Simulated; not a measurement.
# AlCu3: a response run at many settings

The task, for AlCu3: test how the response depends on the settings, sound and unsound.

Computed with an electronic-structure code (DFT PBE, scalar-relativistic, plane waves, PAW, unless a step's input says otherwise).

3 further runs of the same task are left out: 3 set aside as unsound or not needed.

### Step 1. The structure to begin with

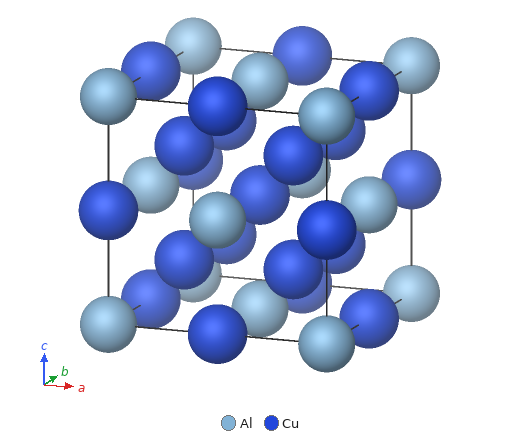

The starting structure, seen slightly off an axis (aluminium light blue, copper blue). Atoms on the faces are drawn again on the opposite ones. The cell drawn here is the conventional one.

As a file:

```cif
data_structure
_symmetry_space_group_name_H-M 'P 1'
_symmetry_Int_Tables_number 1
_cell_length_a 4.1405
_cell_length_b 4.1405
_cell_length_c 4.1405
_cell_angle_alpha 60.000
_cell_angle_beta 60.000
_cell_angle_gamma 60.000
_cell_volume 50.19
loop_
_atom_site_label
_atom_site_type_symbol
_atom_site_fract_x
_atom_site_fract_y
_atom_site_fract_z
_atom_site_occupancy
Al1 Al 0.00000 0.00000 0.00000 1
Cu1 Cu 0.50000 0.50000 0.50000 1
Cu2 Cu 0.25000 0.25000 0.25000 1
Cu3 Cu 0.75000 0.75000 0.75000 1
```

It goes back to an entry of the Materials Project, which need not be the stable form.

It is the result of an earlier relaxation at this level (volume 12.55 Å³/atom; gap on the mesh: none (metal)).

### Step 2. The reference run: phonons at Γ

input.yaml

```yaml
crystal:
  lattice:
    - [0.0, 2.9278066219, 2.9278066219]
    - [2.9278066219, 0.0, 2.9278066219]
    - [2.9278066219, 2.9278066219, 0.0]
  atoms:
    - { symbol: Al, position: [0.0, 0.0, 0.0] }
    - { symbol: Cu, position: [0.5, 0.5, 0.5] }
    - { symbol: Cu, position: [0.25, 0.25, 0.25] }
    - { symbol: Cu, position: [0.75, 0.75, 0.75] }
basis:
  ecutwfc: 420
kpoints:
  mp_grid: { grid: [12, 12, 12] }
hamiltonian:
  xc: pbe
scf:
  occupations: { method: fermi_dirac, width: 0.15 }
output:
  eigenvalues: true
phonons:
  method: dfpt
```

Command:

```bash
dft run input.yaml --threads 1 --pin off --max-ram 3072MiB --backend cpu --events-out ev --progress --plain --runs-dir out
```

Output (excerpt; [...] marks lines left out):

```text
Warning: RAYON_NUM_THREADS=1 ignored (pool sized by the plan → 1); use --threads N
zone centre: on kpoints.mp_grid the ground state, and the responses unless they are solved on pairs of k-points, stand on 163 of the mesh's 1728 k-points, reduced under 8 symmetry operations, with k and −k counted as one. Each operation leaves every solved displacement unchanged or reverses it
[...]
Pseudopotentials: kind: paw
Pseudopotential: Al, paw, valence charge 3, recommended cutoff 420 eV (normal), Al.paw
Pseudopotential: Cu, paw, valence charge 19, recommended cutoff 420 eV (normal), Cu.paw
Functional definition: PBE
[...]
Crystal: 4 atoms, lattice volume = 50.195 Å³
Basis set: ecut = 420 eV, 941 PW (Γ), exchange–correlation on 60×60×60 points (8 copies of the dense FFT grid, shifted against one another)
Bands: 36, of which v1, the nominal top of the filled ones, is band 30 counted from 1 (29 counted from 0)
Symmetry: 48 space group operations
k-points: 163 of 1728 (irreducible under 8 space group operations, time reversal used)
[...]
SCF iter   1: F=—  HF=-20413.742470 eV  |F-HF|=—  |Δ(HF+E_count)|=         —  Δρ=3.50e-3  dr2=4.88e-3  ethr=1.77e-3  ⟨swp⟩=5.1  Hψ=20107  notcnv=0  defer=1
[...]
SCF iter  11: F=-20413.741935 eV  HF=-20413.741935 eV  |F-HF|=7.28e-12  |Δ(HF+E_count)|=  3.64e-12  Δρ=5.65e-8  dr2=1.37e-12  ethr=1.00e-12  ⟨swp⟩=5.0  Hψ=23784  notcnv=0
[...]
SCF converged after 11 iterations
Free energy (F): -20413.741935 eV
[...]
E sigma→0 (E₀):  -20413.701978 eV
Entropy (-TS):   -0.079915 eV (-19.979 meV/atom)
Fermi energy:    14.686202 eV
[...]
--- Band table (eV; the first three rows and the last of 163) ---
[...]
--- Phonons (Γ-DFPT): 3 representative perturbations + reference, on 163 of 1728 k-points (Σ response iterations 11) ---
  k mesh reduced under 8 symmetry operations, with k and −k counted as one. Each operation leaves every solved displacement unchanged or reverses it
  ASR residual: 1.278e-4 → 0.000e0 eV/Å²; symmetrization residual: 2.013e-6 eV/Å²
  ASR residual per site (eV/Å²): 1.44e-5 1.28e-4 1.24e-4 1.24e-4
  Γ frequencies (cm⁻¹): 0.00 0.00 0.00 152.37 152.37 152.37 181.35 181.35 181.35 279.37 279.37 279.37
  non-analytic LO–TO correction: not included (Born effective charges unavailable; polar crystals: no LO–TO splitting at Γ)
```

It took 1.8 min on 1 thread of Arm Neoverse V2, shared host; peak memory 1.2 GiB.

The optical modes at Γ, the three translations left out (i: imaginary):

| cm⁻¹ | THz | modes |
| --- | --- | --- |
| 152 | 4.57 | 3 |
| 181 | 5.44 | 3 |
| 279 | 8.38 | 3 |

### Step 3. Trial: cutoff 500 eV

input.yaml, as its differences from that of step 2:

```diff
@@ -11,3 +11,3 @@
 basis:
-  ecutwfc: 420
+  ecutwfc: 500
 kpoints:
```

Command:

```bash
dft run input.yaml --threads 1 --pin off --max-ram 3072MiB --backend cpu --events-out ev --progress --plain --runs-dir out
```

Output (excerpt; [...] marks lines left out):

```text
Warning: RAYON_NUM_THREADS=1 ignored (pool sized by the plan → 1); use --threads N
zone centre: on kpoints.mp_grid the ground state, and the responses unless they are solved on pairs of k-points, stand on 163 of the mesh's 1728 k-points, reduced under 8 symmetry operations, with k and −k counted as one. Each operation leaves every solved displacement unchanged or reverses it
[...]
[... 4 set-up lines as earlier in the session ...]
[...]
Crystal: 4 atoms, lattice volume = 50.195 Å³
Basis set: ecut = 500 eV, 1243 PW (Γ), exchange–correlation on 64×64×64 points (8 copies of the dense FFT grid, shifted against one another)
Bands: 36, of which v1, the nominal top of the filled ones, is band 30 counted from 1 (29 counted from 0)
[...]
SCF iter  11: F=-20413.750269 eV  HF=-20413.750269 eV  |F-HF|=1.09e-11  |Δ(HF+E_count)|=  1.82e-11  Δρ=6.92e-8  dr2=2.44e-12  ethr=1.00e-12  ⟨swp⟩=5.0  Hψ=24087  notcnv=0
[...]
SCF converged after 11 iterations
Free energy (F): -20413.750269 eV
[...]
E sigma→0 (E₀):  -20413.710313 eV
Entropy (-TS):   -0.079911 eV (-19.978 meV/atom)
Fermi energy:    14.683925 eV
[...]
--- Band table (eV; the first three rows and the last of 163) ---
[...]
--- Phonons (Γ-DFPT): 3 representative perturbations + reference, on 163 of 1728 k-points (Σ response iterations 9) ---
  k mesh reduced under 8 symmetry operations, with k and −k counted as one. Each operation leaves every solved displacement unchanged or reverses it
  ASR residual: 1.143e-4 → 0.000e0 eV/Å²; symmetrization residual: 3.300e-6 eV/Å²
  ASR residual per site (eV/Å²): 1.55e-5 9.57e-5 1.14e-4 1.14e-4
  Γ frequencies (cm⁻¹): 0.00 0.00 0.00 152.46 152.46 152.46 181.26 181.26 181.26 279.33 279.33 279.33
  non-analytic LO–TO correction: not included (Born effective charges unavailable; polar crystals: no LO–TO splitting at Γ)
```

It took 2.1 min on 1 thread of Arm Neoverse V2, shared host; peak memory 1.4 GiB.

### Step 4. Trial: cutoff 300 eV

input.yaml, as its differences from that of step 3:

```diff
@@ -11,3 +11,3 @@
 basis:
-  ecutwfc: 500
+  ecutwfc: 300
 kpoints:
```

Command:

```bash
dft run input.yaml --threads 1 --pin off --max-ram 3072MiB --backend cpu --events-out ev --progress --plain --runs-dir out
```

Output (excerpt; [...] marks lines left out):

```text
Warning: basis.ecutwfc = 300 eV is below the records' recommended 420 eV, and the density's cutoff is lower with it unless basis.ecutrho_ratio is high enough to keep the records' density cutoff: compare with a run at a higher cutoff
Warning: RAYON_NUM_THREADS=1 ignored (pool sized by the plan → 1); use --threads N
zone centre: on kpoints.mp_grid the ground state, and the responses unless they are solved on pairs of k-points, stand on 163 of the mesh's 1728 k-points, reduced under 8 symmetry operations, with k and −k counted as one. Each operation leaves every solved displacement unchanged or reverses it
[...]
[... 4 set-up lines as earlier in the session ...]
[...]
Crystal: 4 atoms, lattice volume = 50.195 Å³
[...]
SCF iter   1: F=—  HF=-20412.907242 eV  |F-HF|=—  |Δ(HF+E_count)|=         —  Δρ=3.68e-3  dr2=3.17e-3  ethr=1.77e-3  ⟨swp⟩=4.6  Hψ=19406  notcnv=0  defer=2
[...]
SCF iter  10: F=-20412.871780 eV  HF=-20412.871780 eV  |F-HF|=0.00e0  |Δ(HF+E_count)|=  1.82e-11  Δρ=9.29e-8  dr2=4.37e-12  ethr=1.00e-12  ⟨swp⟩=4.0  Hψ=24720  notcnv=0
[...]
SCF converged after 10 iterations
Free energy (F): -20412.871780 eV
[...]
E sigma→0 (E₀):  -20412.832301 eV
Entropy (-TS):   -0.078957 eV (-19.739 meV/atom)
Fermi energy:    14.639664 eV
[...]
--- Band table (eV; the first three rows and the last of 163) ---
[...]
--- Phonons (Γ-DFPT): 3 representative perturbations + reference, on 163 of 1728 k-points (Σ response iterations 14) ---
  k mesh reduced under 8 symmetry operations, with k and −k counted as one. Each operation leaves every solved displacement unchanged or reverses it
  ASR residual: 1.518e-4 → 0.000e0 eV/Å²; symmetrization residual: 3.346e-6 eV/Å²
  ASR residual per site (eV/Å²): 1.59e-5 1.52e-4 8.66e-5 8.66e-5
  Γ frequencies (cm⁻¹): 0.00 0.00 0.00 156.02 156.02 156.02 179.21 179.21 179.21 280.22 280.22 280.22
  non-analytic LO–TO correction: not included (Born effective charges unavailable; polar crystals: no LO–TO splitting at Γ)
```

It took 74 s on 1 thread of Arm Neoverse V2, shared host; peak memory 0.83 GiB.

### Step 5. Changed: Raman tensors without the field response

input.yaml, as its differences from that of step 4:

```diff
@@ -11,3 +11,3 @@
 basis:
-  ecutwfc: 300
+  ecutwfc: 420
 kpoints:
@@ -18,2 +18,3 @@
   occupations: { method: fermi_dirac, width: 0.15 }
+  max_iter: 100
 output:
@@ -22 +23,3 @@
   method: dfpt
+  raman: true
+  dielectric: false
```

Command:

```bash
dft run input.yaml --threads 1 --pin off --max-ram 3072MiB --backend cpu --events-out ev --progress --plain --runs-dir out
```

Output:

```text
Error: invalid value for `phonons.raman`: set without dielectric: true under method: dfpt — Raman tensors are formed of the response to a field; remove raman, or set dielectric: true
```

Run time: 0.02 s. Hardware: 1 thread of Arm Neoverse V2, shared host; peak memory 0.031 GiB.

The program refused the input.

### Step 6. The same with Raman tensors under finite displacements

input.yaml, as its differences from that of step 5:

```diff
@@ -18,3 +18,3 @@
   occupations: { method: fermi_dirac, width: 0.15 }
-  max_iter: 100
+  max_iter: 60
 output:
@@ -22,4 +22,6 @@
 phonons:
-  method: dfpt
+  method: fd
+  amplitude: 0.01
+  supercell: [1, 1, 1]
+  dielectric: false
   raman: true
-  dielectric: false
```

Command:

```bash
dft run input.yaml --threads 1 --pin off --max-ram 3072MiB --backend cpu --events-out ev --progress --plain --runs-dir out
```

Output:

```text
Error: invalid value for `phonons.raman`: set with method: fd — Raman tensors are formed of the response to a field inside a basis, which finite displacements do not solve; remove raman or use method: dfpt
```

It took 0.02 s on 1 thread of Arm Neoverse V2, shared host; peak memory 0.031 GiB.

The input was turned down before any cycle.

(Part 1 of 2 ends here.)
